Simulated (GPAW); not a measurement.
## How little is enough? Convergence of the optics of MoS2

Aim: the k-mesh of the sum at mesh points that the static response and the spectrum of MoS2 need.

Program: GPAW 26.7.0. Level of theory: DFT, PBE, plane-wave PAW (GPAW data sets), scalar-relativistic, RPA, optical limit. Results are calculated unless marked as measured.

The database entry behind the starting cell differs from later determinations by our own check (about 0.3 % long), so it need not match the best structure at ambient conditions.

### Step 1. The structure

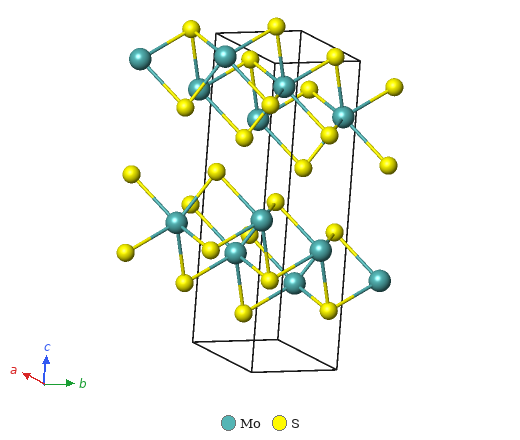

The cell as given, from a free direction (molybdenum teal, sulfur yellow). 3×2×1 cells are drawn.

### Step 2. Ground state

First the ground state: is it a metal or has it a gap?

File gs.py:

```python
from ase import Atoms
from ase.dft.bandgap import bandgap
from gpaw import GPAW, PW, FermiDirac

atoms = Atoms(['Mo', 'Mo', 'S', 'S', 'S', 'S'],
              cell=[[3.169000000004, 0.000000000000, 0.000000000000],
                    [-1.584500000002, 2.744434504596, 0.000000000000],
                    [0.000000000000, 0.000000000000, 12.324000000000]],
              scaled_positions=[[0.666666666667, 0.333333333333, 0.750000000000],
                                [0.333333333333, 0.666666666667, 0.250000000000],
                                [0.666666666667, 0.333333333333, 0.377000000000],
                                [0.333333333333, 0.666666666667, 0.877000000000],
                                [0.666666666667, 0.333333333333, 0.123000000000],
                                [0.333333333333, 0.666666666667, 0.623000000000]],
              pbc=[True, True, True])
atoms.calc = GPAW(mode=PW(550), xc='PBE', kpts={'size': (9, 9, 2), 'gamma': True},
                  occupations=FermiDirac(0.05), maxiter=150, txt='gs.txt')
print('energy (eV)', atoms.get_potential_energy())
print('Fermi level (eV)', atoms.calc.get_fermi_level())
print('valence electrons', atoms.calc.get_number_of_electrons())
print('gap (eV)', bandgap(atoms.calc, output=None)[0])
print('direct gap (eV)', bandgap(atoms.calc, direct=True, output=None)[0])
atoms.calc.write('gs.gpw')
```

Run with:

```bash
> OMP_NUM_THREADS=1 python gs.py
```

Numbers of over 12 decimals in the logs are rounded to 6 here.

What it wrote:

```text
__  _  _
 | _ |_)|_||  |
 |__||  | ||/\| - 26.7.0

Versions:
  Python: 3.12.14
  ASE:    3.29.0
  Numpy:  2.5.5
  Scipy:  1.18.1
  Libxc:  7.0.0

Input parameters:
  mode=PW(ecut=550.0),
  kpts=MonkhorstPack(size=(9, 9, 2), gamma=True),
  maxiter=150,
  occupations=Occupations(name='fermi-dirac', width=0.05, fixmagmom=False),
  xc=XC(name='PBE')

Diagonalizing LCAO Hamiltonian
Converting LCAO to pw mode

        S

[...]
|         33 |        10.600 |     0.000 |
|        ... |               |           |
|         35 |        13.867 |     0.000 |

Gap: 0.955 eV
Transition (v -> c):
  (s=0, k=0, n=25, [0.00, 0.00, 0.00]) -> (s=0, k=8, n=26, [0.33, -0.11, 0.00])
Direct/indirect transitions are different
Direct gap: 1.637 eV
Transition at: (s=0, k=12, n=25, [0.33, 0.33, 0.00])

--- standard output ---
energy (eV) -44.145692
Fermi level (eV) 8.579527
valence electrons 52.0
gap (eV) 0.954849
direct gap (eV) 1.637309
[key lines of the parts left out:]
Converged in 10 steps
Free energy:     -44.145694
dipole moment: (0.000001, 0.000002, 0.000007)  # |e|*Ang
```

Run time: 51 s. Hardware: 1 thread of Arm Neoverse V2, shared host; peak memory 0.22 GiB.

There is a gap, 0.95 eV on this mesh (points off the mesh can give less), so no carriers' term is needed.

### Step 3. Bands for the response

At the fixed density, many empty bands are solved on the mesh of the response, since the spectrum sums over them.

File nscf.py:

```python
from ase.dft.bandgap import bandgap
from gpaw import GPAW, FermiDirac

calc = GPAW('gs.gpw').fixed_density(kpts={'size': (12, 12, 3), 'gamma': True}, nbands=89, convergence={'bands': 83},
                                    occupations=FermiDirac(0.001), txt='nscf.txt')
print('gap (eV)', bandgap(calc, output=None)[0])
print('direct gap (eV)', bandgap(calc, direct=True, output=None)[0])
print('top band over the Fermi level (eV)', min(calc.get_eigenvalues(kpt=k)[82] for k in range(len(calc.get_ibz_k_points()))) - calc.get_fermi_level())
calc.write('full.gpw', mode='all')
```

Run with:

```bash
> OMP_NUM_THREADS=1 python nscf.py
```

What it wrote:

```text
Diagonalizing LCAO Hamiltonian
Converting LCAO to pw mode
convergence criteria:
- Maximum integral of absolute [eigenst]ate change: 4e-08 eV^2 / valence electron
maximum number of iterations: 150

SCF iterations
|iter     |      energy | eigst |  dens |
|iter:   1||             | +3.52 |       |
|iter:   2||             | +2.32 |       |
|iter:   3||             | +1.41 |       |
[...]
|iter:  18||             | -6.72 |       |
|iter:  19||             | -7.10 |       |
|iter:  20||             | -7.42c|       |
SCF steps: 20
  __  _  _
 | _ |_)|_||  |
 |__||  | ||/\| - 26.7.0

Versions:
  Python: 3.12.14
  ASE:    3.29.0
  Numpy:  2.5.5
  Scipy:  1.18.1
  Libxc:  7.0.0

Input parameters:
  mode=PW(ecut=550.0),
  convergence={'bands': 83},
  gpts=array([18, 18, 70]),
  kpts=MonkhorstPack(size=(12, 12, 3), gamma=True),
  maxiter=150,
  nbands=89,
  occupations=Occupations(name='fermi-dirac', width=0.001, fixmagmom=False),
  parallel={},
  xc=XC(name='PBE')

--- standard output ---
gap (eV) 0.880922
direct gap (eV) 1.637309
top band over the Fermi level (eV) 27.784041
```

Wall time 8 min (1 thread); peak memory 0.46 GiB.

### Step 4. Dielectric function, RPA

Local fields let the induced charge screen the field inside the cell, which as a rule lowers ε, most along directions where the density is uneven.

File df.py:

```python
from gpaw.response.df import DielectricFunction

df = DielectricFunction('full.gpw', frequencies={'type': 'nonlinear', 'domega0': 0.03, 'omega2': 8},
                        ecut=70,
                        eta=0.12,
                        nbands=83,
                        txt='df.txt')
for direction in ['x', 'z']:
    df.get_dielectric_function(xc='RPA', direction=direction, filename=f'df_{direction}.csv')
```

Run with:

```bash
> OMP_NUM_THREADS=1 python df.py
```

What it wrote:

```text
Using integrator: PointIntegrator
NonLinearFrequencyDescriptor(from 0.000 to 91.912 eV, 533 points)
Nonperiodic BCs:  [False False False]
Using integrator: PointIntegrator
NonLinearFrequencyDescriptor(from 0.000 to 91.912 eV, 533 points)
Nonperiodic BCs:  [False False False]

Calculating chi0 body with:
    Ground state adapter containing:
    Number of spins: 1
    Number of kpoints: 432
    Number of irreducible kpoints: 50
    Number of completely occupied states: 26
    Number of partially occupied states: 26

    Linear response parametrization:
    q_c: [0.0, 0.0, 0.0]
[...]
Calculating chi0 optical extensions with:
    Ground state adapter containing:
    Number of spins: 1
    Number of kpoints: 432
    Number of irreducible kpoints: 50
    Number of completely occupied states: 26
    Number of partially occupied states: 26

    Linear response parametrization:
    Number of frequency points: 533
    Planewave cutoff: 70.0
    Number of bands: 83
    Number of planewaves: 149
    Broadening (eta): 0.12
Integrating chi0 head and wings.

Symmetries of q_c:
    Direct symmetries (Uq -> q): 12
    Indirect symmetries (TUq -> q): 0
In total 12 allowed symmetries.

50 groups of equivalent kpoints. 88.425926% reduction.

Integral kind: spectral function wings
```

The job ended after 77 s (1 thread; peak memory 0.82 GiB).

The Im ε has structure finer than the step of the table below, so its rows give means over 1 eV, whole bins alone (the curve runs from 0 to 14.0 eV). Peaks (eV: height): E ∥ x 3.0: 23.1; E ∥ z 2.5: 4.79, 7.6: 4.46, 9.6: 7.43.

Values under the direct gap are tails of Lorentzian lines. The Im ε by photon energy; means over each step:

| photon energy (eV) | E ∥ x | E ∥ z |
| --- | --- | --- |
| 1 | 0.493 | 0.0790 |
| 2 | 6.46 | 1.23 |
| 3 | 19.3 | 3.87 |
| 4 | 13.8 | 2.79 |
| 5 | 9.96 | 2.38 |
| 6 | 6.76 | 2.61 |
| 7 | 4.64 | 3.15 |
| 8 | 2.77 | 3.60 |
| 9 | 2.48 | 4.39 |
| 10 | 3.75 | 7.10 |
| 11 | 3.97 | 5.73 |
| 12 | 2.78 | 4.58 |
| 13 | 2.27 | 2.78 |

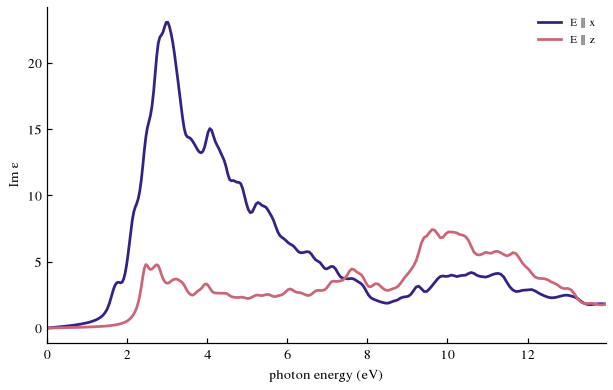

Im ε, plotted against photon energy.

### Step 5. K-mesh of the sum at mesh points

A plain sum over mesh points converges slowly, because sharp features of the joint density of states are sampled at few places.

df.py, as its differences from that of step 4:

```diff
@@ -7,3 +7,3 @@
                         txt='df.txt')
-for direction in ['x', 'z']:
+for direction in ['x']:
     df.get_dielectric_function(xc='RPA', direction=direction, filename=f'df_{direction}.csv')
```

Each run of this series follows a band step on its own mesh, and only the first axis is run.

| k-mesh of the sum at mesh points | electronic dielectric constant ε∞ along x | against the last (%) | curve against the last (%) | time | memory (GiB) |
| --- | --- | --- | --- | --- | --- |
| 6×6×1 | 13.95 | +2.36 | 20.9 | 79 s | 0.8 |
| 6×6×2 | 13.94 | +2.28 | 15.7 | 2.6 min | 0.8 |
| 9×9×2 | 13.69 | +0.45 | 8.3 | 4.6 min | 0.81 |
| 12×12×3 | 13.63 | +0.05 | 4.7 | 9.3 min | 0.82 |
| 15×15×3 | 13.62 | +0.00 | 0.0 | 14 min | 0.82 |

The curve's departure is the area between Im ε of a run and of the last, over the area under the last, as far as both reach. Times are for 1 thread of Arm Neoverse V2, shared host, the bands' step included.

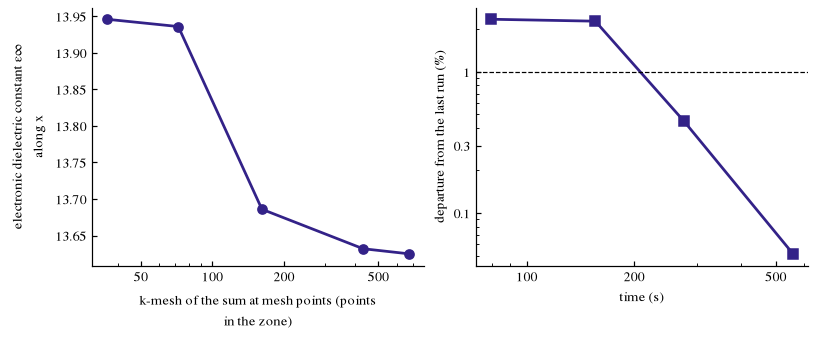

The result against the k-mesh of the sum at mesh points, and its departure from the last run against time; the dashed line marks 1 %.

The Im ε has structure finer than the step of the table below, so its rows give means over 1 eV, whole bins alone (the curve runs from 0 to 14.0 eV). Peaks (eV: height): 6×6×1 1.8: 7.98, 3.3: 26.9, 4.2: 16.5, 5.3: 14.1; 9×9×2 3.1: 22.5, 4.2: 17.0, 10.4: 5.05; 15×15×3 3.0: 23.4.

The runs together. Table of Im ε by photon energy; means over each step:

| photon energy (eV) | 6×6×1 | 9×9×2 | 15×15×3 |
| --- | --- | --- | --- |
| 1 | 0.815 | 0.551 | 0.476 |
| 2 | 7.14 | 6.42 | 6.33 |
| 3 | 19.2 | 19.5 | 19.4 |
| 4 | 12.9 | 13.7 | 13.8 |
| 5 | 10.4 | 9.93 | 9.94 |
| 6 | 6.67 | 6.82 | 6.84 |
| 7 | 4.53 | 4.59 | 4.64 |
| 8 | 2.54 | 2.68 | 2.75 |
| 9 | 2.99 | 2.55 | 2.50 |
| 10 | 3.47 | 3.84 | 3.80 |
| 11 | 3.91 | 3.62 | 3.82 |
| 12 | 2.67 | 3.09 | 2.89 |
| 13 | 2.47 | 2.11 | 2.19 |

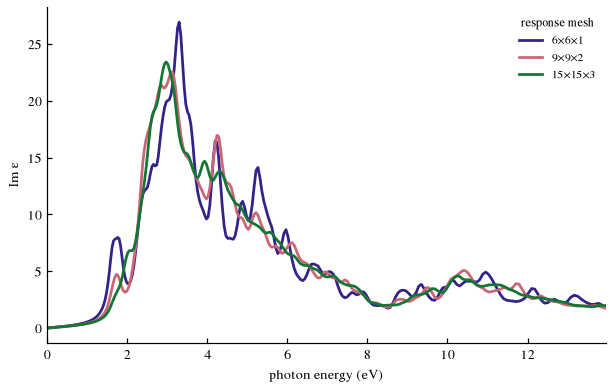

Im ε against photon energy.

From 9×9×2 on, the result stays within 1 % of the last run, at 33 % of its time. The whole curve is within 5 % from 12×12×3 on.

### Step 6. Results

```
k-mesh of the sum at mesh points : 9×9×2 (13.69, 4.6 min)
```

In words: Settings that hold the static response within 1 %: k-mesh of the sum at mesh points: 9×9×2. The cheapest run is off by 2.4 %. For the whole curve within 5 %: k-mesh of the sum at mesh points: 12×12×3. The other settings weren't varied here. Convergence concerns the numerics only. Excitons and phonon-assisted transitions are missing; PBE gaps are as a rule too small, which pulls the onset down and ε∞ up. The sum runs over mesh points, so small or evenly spaced maxima can still be ripples of the mesh. In this version of GPAW the matrix elements of the optical limit are incomplete, which can lower ε − 1 by up to a tenth where first-row anions or d states rule, and shift it by more in d metals.

[Machine, clock and banner lines and Python warnings are left out of the logs.]

[Logs are printed without paths, hosts, clocks, repeated set-up lines and the standing remarks that a program may print on its own settings, such as how far it seeks lower states.]

[Hosts, paths, dates, database ids (printed as entryN), source tags and the programs' standing remarks are cut or masked in the printed files.]
